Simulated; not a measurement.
**Geometry relaxation of Ga7Sb7H22 (part 1 of 4)**

The run: geometry relaxation of Ga7Sb7H22 (36 atoms in the cell). Method and program: DFT PBEsol, scalar-relativistic, plane waves, PAW, no spin polarisation.

The structure derives from a Materials Project entry. It belongs to a series of runs on one base structure; here: cluster of 14 atoms cut as a sphere about point 0.11 0.19 0.47, cut bonds capped with H. Figures and captions count atoms from 1; the log counts them from 0 in places.

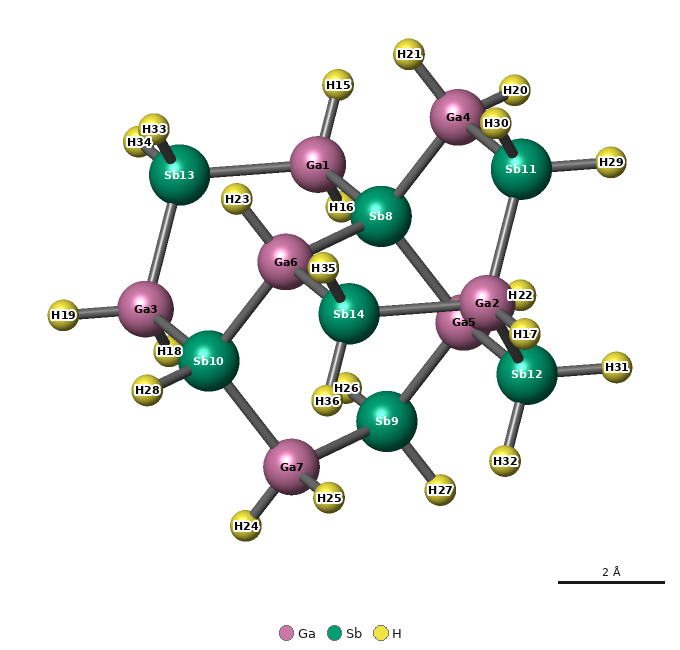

*The starting structure (ball-and-stick view of the molecule without its box, seen at a tilt; atoms are numbered from 1 in the order of the input).*

Bond lengths as drawn: Ga–H 1.57 Å, Ga–Sb 2.64 to 2.65 Å and H–Sb 1.71 Å.

### Input file
```yaml
crystal:
  lattice:
    - [14.6, 0.0, 0.0]
    - [0.0, 17.5, 0.0]
    - [0.0, 0.0, 19.4]
  atoms:
    - { symbol: Ga, position: [0.5, 0.4097648031, 0.3436757088] }
    - { symbol: Ga, position: [0.5, 0.4097648031, 0.7096996046] }
    - { symbol: Ga, position: [0.6474352574, 0.6228124721, 0.3436757088] }
    - { symbol: Ga, position: [0.5, 0.2677330237, 0.5266876567] }
    - { symbol: Ga, position: [0.3525647426, 0.4807806927, 0.5266876567] }
    - { symbol: Ga, position: [0.6474352574, 0.4807806927, 0.5266876567] }
    - { symbol: Ga, position: [0.5, 0.6938283618, 0.5266876567] }
    - { symbol: Sb, position: [0.5, 0.4097648031, 0.4805288381] }
    - { symbol: Sb, position: [0.3525647426, 0.6228124721, 0.4805288381] }
    - { symbol: Sb, position: [0.6474352574, 0.6228124721, 0.4805288381] }
    - { symbol: Sb, position: [0.5, 0.2677330237, 0.663540786] }
    - { symbol: Sb, position: [0.3525647426, 0.4807806927, 0.663540786] }
    - { symbol: Sb, position: [0.6474352574, 0.4807806927, 0.2975168902] }
    - { symbol: Sb, position: [0.6474352574, 0.4807806927, 0.663540786] }
    - { symbol: H, position: [0.5, 0.325361132, 0.3162454128] }
    - { symbol: H, position: [0.4123852631, 0.4519666386, 0.3162454128] }
    - { symbol: H, position: [0.5, 0.4097648031, 0.7906274397] }
    - { symbol: H, position: [0.5598205206, 0.6650143076, 0.3162454128] }
    - { symbol: H, position: [0.7350499943, 0.6650143076, 0.3162454128] }
    - { symbol: H, position: [0.4123852631, 0.2255311881, 0.4992573608] }
    - { symbol: H, position: [0.5876147369, 0.2255311881, 0.4992573608] }
    - { symbol: H, position: [0.2649500057, 0.4385788572, 0.4992573608] }
    - { symbol: H, position: [0.7350499943, 0.4385788572, 0.4992573608] }
    - { symbol: H, position: [0.5, 0.7782320329, 0.4992573608] }
    - { symbol: H, position: [0.5, 0.6938283618, 0.6076154918] }
    - { symbol: H, position: [0.3525647426, 0.6228124721, 0.3923845082] }
    - { symbol: H, position: [0.2571372266, 0.6687775286, 0.5104051477] }
    - { symbol: H, position: [0.7428627734, 0.6687775286, 0.5104051477] }
    - { symbol: H, position: [0.404572484, 0.2217679671, 0.6934170957] }
    - { symbol: H, position: [0.595427516, 0.2217679671, 0.6934170957] }
    - { symbol: H, position: [0.2571372266, 0.4348156362, 0.6934170957] }
    - { symbol: H, position: [0.3525647426, 0.5727108058, 0.6934170957] }
    - { symbol: H, position: [0.7428627734, 0.4348156362, 0.3273931998] }
    - { symbol: H, position: [0.6474352574, 0.4807806927, 0.2093725603] }
    - { symbol: H, position: [0.7428627734, 0.4348156362, 0.6934170957] }
    - { symbol: H, position: [0.6474352574, 0.5727108058, 0.6934170957] }
basis:
  ecutwfc: 420
kpoints:
  mp_grid: { grid: [1, 1, 1] }
hamiltonian:
  xc: pbesol
scf:
  occupations: { method: gaussian, width: 0.05 }
output:
  forces: true
  eigenvalues: true
  populations: true
  write_density: true
  write_potential: true
  elf: true
  volumetric_format: npy
relax:
  adjacent_minimum: "off"
  f_tol: 0.03
  max_steps: 40
```

Launch command:
```bash
dft run input.yaml --threads 4 --pin off --max-ram 11264MiB --backend cpu --events-out ev --progress --plain --runs-dir out
```

### Output
```
Engine: dft, aarch64-unknown-linux-gnu
Pseudopotentials: kind: paw
Pseudopotential: Ga, paw, valence charge 13, recommended cutoff 420 eV (normal), Ga.paw
Pseudopotential: Sb, paw, valence charge 15, recommended cutoff 420 eV (normal), Sb.paw
Pseudopotential: H, paw, valence charge 1, recommended cutoff 420 eV (normal), H.paw
Functional definition: PBEsol
  exchange = pbesol_x
  correlation = pbesol_c
Crystal: 36 atoms, lattice volume = 4956.700 Å³
Basis set: ecut = 420 eV, 96863 PW (Γ), exchange–correlation on 200×240×270 points (8 copies of the dense FFT grid, shifted against one another)
Bands: 145, of which v1, the nominal top of the filled ones, is band 109 counted from 1 (108 counted from 0)
Symmetry: 1 space group operations
Space group: P1 (ITA 1), of the structure as read, at distance tolerance 1.7e-4 Å
k-points: 1
Non-local potential: Ga, projectors of the file, l = 0: 2, l = 1: 2, l = 2: 3, l = 3: 1
Non-local potential: Sb, projectors of the file, l = 0: 2, l = 1: 2, l = 2: 2, l = 3: 2
Non-local potential: H, projectors of the file, l = 0: 2, l = 1: 1
PAW form: soft (Blöchl's): semilocal exchange-correlation on the pseudo side does not see the compensation charge
PAW frozen core: Ga, regenerated for the run's functional, and the local potential with it (the file was generated under x = pbe(κ = 0.804, μ = 0.2195149727645171), c = pbe(β = 0.06672455060314922))
PAW frozen core: Sb, regenerated for the run's functional, and the local potential with it (the file was generated under x = pbe(κ = 0.804, μ = 0.2195149727645171), c = pbe(β = 0.06672455060314922))
PAW one-centre angular grid: Ga, 590 points (default); XC on 64 Gauss nodes
PAW one-centre angular grid: Sb, 590 points (default); XC on 64 Gauss nodes
PAW one-centre angular grid: H, 110 points (default); XC on 64 Gauss nodes
Initial density: superposition of atomic densities (neutral atoms: chi_scale 0, normalization atom), corrected by the library's trained network
Initial wavefunctions: pseudopotential atomic-orbital guess
Functional: x = pbesol(κ = 0.804, μ = 0.12345679012345678), c = pbesol(β = 0.046)
SCF iter   1: F=—  HF=-71394.186589 eV  |F-HF|=—  |Δ(HF+E_count)|=         —  Δρ=2.36e-3  dr2=9.57e-1  ethr=1.77e-3  ⟨swp⟩=9.0  Hψ=730  notcnv=0  defer=13
preconditioner: auto → Resta (q_TF=auto, 1.621 Å⁻¹)  ε∞=1.2  [insulator: Δε(μ)=3.225 eV  Ē_g=13.145 eV  σ=0.050 eV  W_gap=1.00  n_scr=356 (ndim 8)  ℏωp=6.4 eV  f_vac=0.824  D(μ)=0.00/eV (n_scr^D=0)  ε∞_Penn≈1.2  vacuum switching on, ρ_ref=1.3e-2 e/Å³]
SCF iter   2: F=—  HF=-71393.940389 eV  |F-HF|=—  |Δ(HF+E_count)|=   2.46e-1  Δρ=9.98e-4  dr2=1.53e-1  ethr=4.39e-4  ⟨swp⟩=4.0  Hψ=206  notcnv=0  defer=30
SCF iter   3: F=—  HF=-71393.919214 eV  |F-HF|=—  |Δ(HF+E_count)|=   2.12e-2  Δρ=4.29e-4  dr2=1.76e-2  ethr=7.03e-5  ⟨swp⟩=4.0  Hψ=299  notcnv=0  defer=30
SCF iter   4: F=—  HF=-71393.921071 eV  |F-HF|=—  |Δ(HF+E_count)|=   1.86e-3  Δρ=1.92e-4  dr2=2.34e-3  ethr=8.08e-6  ⟨swp⟩=2.0  Hψ=144  notcnv=0  defer=30
SCF iter   5: F=—  HF=-71393.922865 eV  |F-HF|=—  |Δ(HF+E_count)|=   1.79e-3  Δρ=6.05e-5  dr2=2.88e-4  ethr=1.07e-6  ⟨swp⟩=2.0  Hψ=175  notcnv=0  defer=30
SCF iter   6: F=—  HF=-71393.923124 eV  |F-HF|=—  |Δ(HF+E_count)|=   2.59e-4  Δρ=1.50e-5  dr2=1.09e-5  ethr=1.32e-7  ⟨swp⟩=2.0  Hψ=174  notcnv=0  defer=30
SCF iter   7: F=-71393.923145 eV  HF=-71393.923143 eV  |F-HF|=1.39e-6  |Δ(HF+E_count)|=   1.88e-5  Δρ=5.54e-6  dr2=1.38e-6  ethr=4.99e-9  ⟨swp⟩=29.0  Hψ=1784  notcnv=0
SCF 1 converged in 7 iterations: F = -71393.923145 eV  dr2 = 1.38e-6
  greatest PAW one-centre occupation: 0.996 electrons in one spin orbital (limit 2), on the Sb atom at site 13 (counted from 0), in its partial waves of l = 2
relax step   1: F+E_penalty+E_count = -71393.92314454 eV  Δ(F+E_penalty+E_count) = +0.000e0 eV  max|allowed force component| = 1.011e0 eV/Å  Δτ_max = 0.0000 Å  (7 SCF iters, dr2 threshold 2.25e-5 eV, accepted)
Initial density: handed on by an earlier stage of this run
Initial wavefunctions: those handed on with the density
iter 1 solved again at ethr=3.96e-4 eV; its pass at ethr=3.10e-3 eV (dr2=8.63e-1 eV) is discarded
SCF iter   1: F=—  HF=-71395.330567 eV  |F-HF|=—  |Δ(HF+E_count)|=         —  Δρ=4.35e-3  dr2=8.73e-1  ethr=3.96e-4  ⟨swp⟩=1.0  Hψ=580  notcnv=0  defer=29
preconditioner: auto → Resta (q_TF=auto, 1.621 Å⁻¹)  ε∞=1.2  [insulator: Δε(μ)=2.819 eV  Ē_g=12.992 eV  σ=0.050 eV  W_gap=1.00  n_scr=356 (ndim 8)  ℏωp=6.4 eV  f_vac=0.831  D(μ)=0.00/eV (n_scr^D=0)  ε∞_Penn≈1.2  vacuum switching on, ρ_ref=1.2e-2 e/Å³]
SCF iter   2: F=—  HF=-71395.096191 eV  |F-HF|=—  |Δ(HF+E_count)|=   2.34e-1  Δρ=2.18e-3  dr2=1.27e-1  ethr=3.96e-4  ⟨swp⟩=4.0  Hψ=169  notcnv=0  defer=29
SCF iter   3: F=—  HF=-71395.089133 eV  |F-HF|=—  |Δ(HF+E_count)|=   7.06e-3  Δρ=7.08e-4  dr2=3.39e-2  ethr=5.85e-5  ⟨swp⟩=3.0  Hψ=251  notcnv=0  defer=29
SCF iter   4: F=—  HF=-71395.083980 eV  |F-HF|=—  |Δ(HF+E_count)|=   5.15e-3  Δρ=2.65e-4  dr2=4.89e-3  ethr=1.55e-5  ⟨swp⟩=2.0  Hψ=192  notcnv=0  defer=29
SCF iter   5: F=—  HF=-71395.083486 eV  |F-HF|=—  |Δ(HF+E_count)|=   4.94e-4  Δρ=7.20e-5  dr2=2.76e-4  ethr=2.24e-6  ⟨swp⟩=2.0  Hψ=164  notcnv=0  defer=29
SCF iter   6: F=-71395.083506 eV  HF=-71395.083506 eV  |F-HF|=7.86e-7  |Δ(HF+E_count)|=   1.97e-5  Δρ=2.23e-5  dr2=2.57e-5  ethr=2.93e-8  ⟨swp⟩=26.0  Hψ=1653  notcnv=0
SCF 2 converged in 6 iterations: F = -71395.083506 eV  dr2 = 2.57e-5
  greatest PAW one-centre occupation: 0.996 electrons in one spin orbital (limit 2), on the Sb atom at site 12 (counted from 0), in its partial waves of l = 2
relax step   2: F+E_penalty+E_count = -71395.08350649 eV  Δ(F+E_penalty+E_count) = -1.160e0 eV  max|allowed force component| = 6.805e-1 eV/Å  Δτ_max = 0.1947 Å  (6 SCF iters, dr2 threshold 6.38e-5 eV, accepted)
[... from here on the SCF iterations and repeated set-up lines of each step are left out, up to the last step ...]
SCF 3 converged in 6 iterations: F = -71395.244690 eV  dr2 = 5.04e-6
relax step   3: F+E_penalty+E_count = -71395.24469034 eV  Δ(F+E_penalty+E_count) = -1.612e-1 eV  max|allowed force component| = 1.845e-1 eV/Å  Δτ_max = 0.0970 Å  (6 SCF iters, dr2 threshold 2.89e-5 eV, accepted)
SCF 4 converged in 7 iterations: F = -71395.274465 eV  dr2 = 1.66e-7
relax step   4: F+E_penalty+E_count = -71395.27446538 eV  Δ(F+E_penalty+E_count) = -2.978e-2 eV  max|allowed force component| = 5.539e-2 eV/Å  Δτ_max = 0.0598 Å  (7 SCF iters, dr2 threshold 2.50e-6 eV, accepted)
SCF 5 converged in 8 iterations: F = -71395.299155 eV  dr2 = 7.42e-8
relax step   5: F+E_penalty+E_count = -71395.29915500 eV  Δ(F+E_penalty+E_count) = -2.469e-2 eV  max|allowed force component| = 6.735e-2 eV/Å  Δτ_max = 0.1534 Å  (8 SCF iters, accepted)
SCF 6 converged in 8 iterations: F = -71395.314544 eV  dr2 = 3.77e-8
relax step   6: F+E_penalty+E_count = -71395.31454353 eV  Δ(F+E_penalty+E_count) = -1.539e-2 eV  max|allowed force component| = 6.095e-2 eV/Å  Δτ_max = 0.1285 Å  (8 SCF iters, accepted)
SCF 7 converged in 6 iterations: F = -71395.320773 eV  dr2 = 4.82e-7
relax step   7: F+E_penalty+E_count = -71395.32077330 eV  Δ(F+E_penalty+E_count) = -6.230e-3 eV  max|allowed force component| = 4.022e-2 eV/Å  Δτ_max = 0.0645 Å  (6 SCF iters, dr2 threshold 3.04e-6 eV, accepted)
SCF 8 converged in 8 iterations: F = -71395.328200 eV  dr2 = 2.40e-8
relax step   8: F+E_penalty+E_count = -71395.32820013 eV  Δ(F+E_penalty+E_count) = -7.427e-3 eV  max|allowed force component| = 2.251e-2 eV/Å  Δτ_max = 0.1285 Å  (8 SCF iters, accepted)
SCF 9 converged in 8 iterations: F = -71395.330911 eV  dr2 = 4.84e-8
relax step   9: F+E_penalty+E_count = -71395.33091072 eV  Δ(F+E_penalty+E_count) = -2.711e-3 eV  max|allowed force component| = 7.773e-2 eV/Å  Δτ_max = 0.1835 Å  (8 SCF iters, accepted)
SCF 10 converged in 5 iterations: F = -71395.332489 eV  dr2 = 9.78e-7
relax step  10: F+E_penalty+E_count = -71395.33248908 eV  Δ(F+E_penalty+E_count) = -1.578e-3 eV  max|allowed force component| = 7.083e-2 eV/Å  Δτ_max = 0.0321 Å  (5 SCF iters, dr2 threshold 1.89e-6 eV, accepted)
SCF 11 converged in 6 iterations: F = -71395.336345 eV  dr2 = 2.45e-6
relax step  11: F+E_penalty+E_count = -71395.33634451 eV  Δ(F+E_penalty+E_count) = -3.855e-3 eV  max|allowed force component| = 6.025e-2 eV/Å  Δτ_max = 0.1657 Å  (6 SCF iters, dr2 threshold 4.16e-6 eV, accepted)
SCF 12 converged in 7 iterations: F = -71395.339290 eV  dr2 = 1.62e-7
relax step  12: F+E_penalty+E_count = -71395.33928951 eV  Δ(F+E_penalty+E_count) = -2.945e-3 eV  max|allowed force component| = 8.207e-2 eV/Å  Δτ_max = 0.1043 Å  (7 SCF iters, dr2 threshold 2.63e-6 eV, accepted)
SCF 13 converged in 7 iterations: F = -71395.341215 eV  dr2 = 2.56e-7
relax step  13: F+E_penalty+E_count = -71395.34121523 eV  Δ(F+E_penalty+E_count) = -1.926e-3 eV  max|allowed force component| = 1.263e-1 eV/Å  Δτ_max = 0.1643 Å  (7 SCF iters, dr2 threshold 4.87e-6 eV, accepted)
SCF 14 converged in 4 iterations: F = -71395.343242 eV  dr2 = 5.05e-6
relax step  14: F+E_penalty+E_count = -71395.34324208 eV  Δ(F+E_penalty+E_count) = -2.027e-3 eV  max|allowed force component| = 1.015e-1 eV/Å  Δτ_max = 0.0147 Å  (4 SCF iters, dr2 threshold 1.60e-5 eV, accepted)
SCF 15 converged in 5 iterations: F = -71395.345986 eV  dr2 = 2.06e-6
relax step  15: F+E_penalty+E_count = -71395.34598574 eV  Δ(F+E_penalty+E_count) = -2.744e-3 eV  max|allowed force component| = 1.118e-2 eV/Å  Δτ_max = 0.0444 Å  (5 SCF iters, dr2 threshold 6.65e-6 eV, accepted)
SCF 16 converged in 4 iterations: F = -71395.345986 eV  dr2 = 1.67e-8
relax step  16: F+E_penalty+E_count = -71395.34598645 eV  Δ(F+E_penalty+E_count) = -7.096e-7 eV  max|allowed force component| = 1.128e-2 eV/Å  Δτ_max = 0.0000 Å  (4 SCF iters, accepted)
SCF 17 converged in 8 iterations: F = -71395.348412 eV  dr2 = 2.55e-8
relax step  17: F+E_penalty+E_count = -71395.34841165 eV  Δ(F+E_penalty+E_count) = -2.425e-3 eV  max|allowed force component| = 2.185e-2 eV/Å  Δτ_max = 0.1317 Å  (8 SCF iters, accepted)
SCF 18 converged in 8 iterations: F = -71395.346385 eV  dr2 = 5.89e-8
relax step  18: F+E_penalty+E_count = -71395.34638474 eV  Δ(F+E_penalty+E_count) = +2.027e-3 eV  max|allowed force component| = 1.300e-1 eV/Å  Δτ_max = 0.1973 Å  (8 SCF iters, rejected (line search))
SCF iter   1: F=—  HF=-71395.367404 eV  |F-HF|=—  |Δ(HF+E_count)|=         —  Δρ=1.43e-3  dr2=6.59e-2  ethr=3.09e-4  ⟨swp⟩=4.0  Hψ=250  notcnv=0  defer=29
preconditioner: auto → Resta (q_TF=auto, 1.621 Å⁻¹)  ε∞=1.2  [insulator: Δε(μ)=3.360 eV  Ē_g=13.213 eV  σ=0.050 eV  W_gap=1.00  n_scr=356 (ndim 8)  ℏωp=6.4 eV  f_vac=0.833  D(μ)=0.00/eV (n_scr^D=0)  ε∞_Penn≈1.2  vacuum switching on, ρ_ref=1.3e-2 e/Å³]
SCF iter   2: F=—  HF=-71395.352151 eV  |F-HF|=—  |Δ(HF+E_count)|=   1.53e-2  Δρ=6.51e-4  dr2=1.24e-2  ethr=3.02e-5  ⟨swp⟩=2.0  Hψ=187  notcnv=0  defer=29
SCF iter   3: F=—  HF=-71395.350435 eV  |F-HF|=—  |Δ(HF+E_count)|=   1.72e-3  Δρ=1.35e-4  dr2=3.17e-3  ethr=5.70e-6  ⟨swp⟩=2.0  Hψ=175  notcnv=0  defer=29
SCF iter   4: F=—  HF=-71395.349669 eV  |F-HF|=—  |Δ(HF+E_count)|=   7.66e-4  Δρ=3.63e-5  dr2=1.19e-4  ethr=1.45e-6  ⟨swp⟩=2.0  Hψ=173  notcnv=0  defer=29
SCF iter   5: F=—  HF=-71395.349668 eV  |F-HF|=—  |Δ(HF+E_count)|=   1.26e-6  Δρ=1.46e-5  dr2=1.02e-5  ethr=5.47e-8  ⟨swp⟩=2.0  Hψ=189  notcnv=0  defer=29
SCF iter   6: F=—  HF=-71395.349616 eV  |F-HF|=—  |Δ(HF+E_count)|=   5.17e-5  Δρ=4.67e-6  dr2=1.00e-6  ethr=4.66e-9  ⟨swp⟩=2.0  Hψ=190  notcnv=0  defer=29
SCF iter   7: F=—  HF=-71395.349617 eV  |F-HF|=—  |Δ(HF+E_count)|=   4.15e-7  Δρ=1.36e-6  dr2=1.39e-7  ethr=4.59e-10  ⟨swp⟩=2.0  Hψ=217  notcnv=0  defer=29
SCF iter   8: F=-71395.349617 eV  HF=-71395.349617 eV  |F-HF|=3.36e-9  |Δ(HF+E_count)|=   4.06e-8  Δρ=4.65e-7  dr2=1.69e-8  ethr=4.59e-11  ⟨swp⟩=23.0  Hψ=1234  notcnv=0
SCF 19 converged in 8 iterations: F = -71395.349617 eV  dr2 = 1.69e-8
relax step  19: F+E_penalty+E_count = -71395.34961656 eV  Δ(F+E_penalty+E_count) = -1.205e-3 eV  max|allowed force component| = 2.638e-2 eV/Å  Δτ_max = 0.0976 Å  (8 SCF iters, accepted)
```

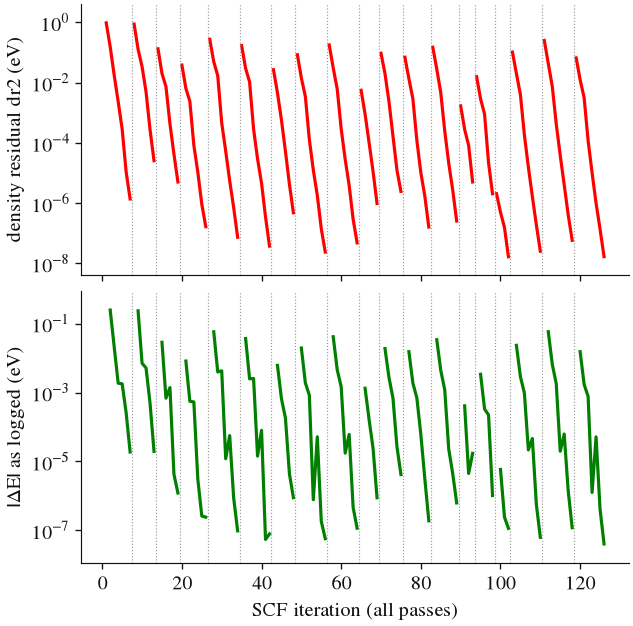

*Convergence of the self-consistent field: density residual dr2 and size of the energy change against the SCF iteration. The dotted lines part the SCF passes of the relaxation: geometry steps, rejected trials and re-solves on a re-selected basis.*

The 19 passes take 4 to 8 iterations each, 126 in all.

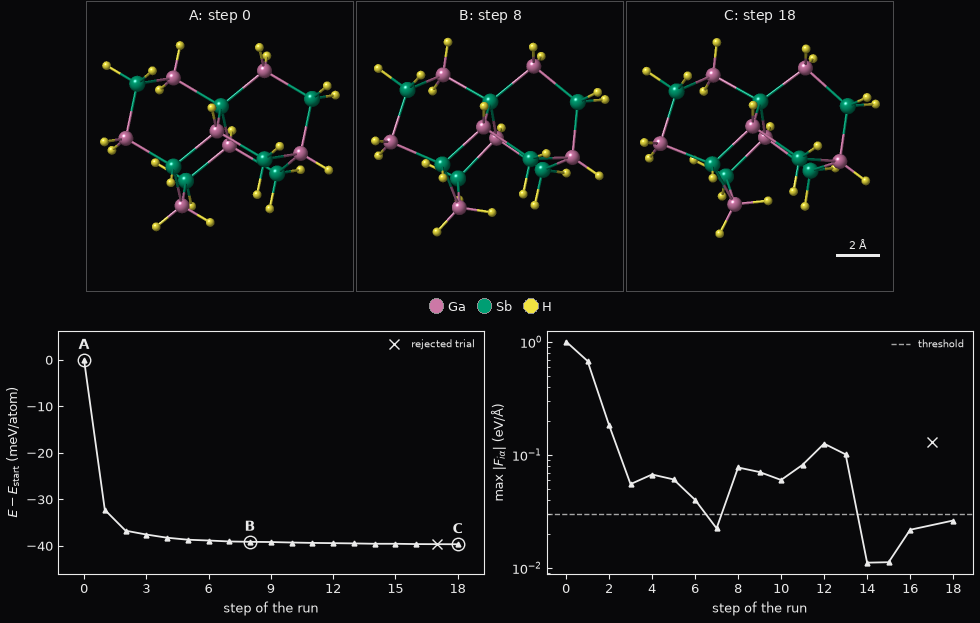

*Frames of the relaxation (ball-and-stick view of the molecule without its box, seen at a tilt) above the curves, on which the letters mark them (the first geometry is step 0 here and step 1 in the log).*

Run time: the PBEsol relaxation behind this (36 atoms in its input) needed 6.5 min of wall time on 4 threads of Arm Neoverse V1, with a peak memory of 3.2 GiB. The host was shared with other jobs. The program was a development build.
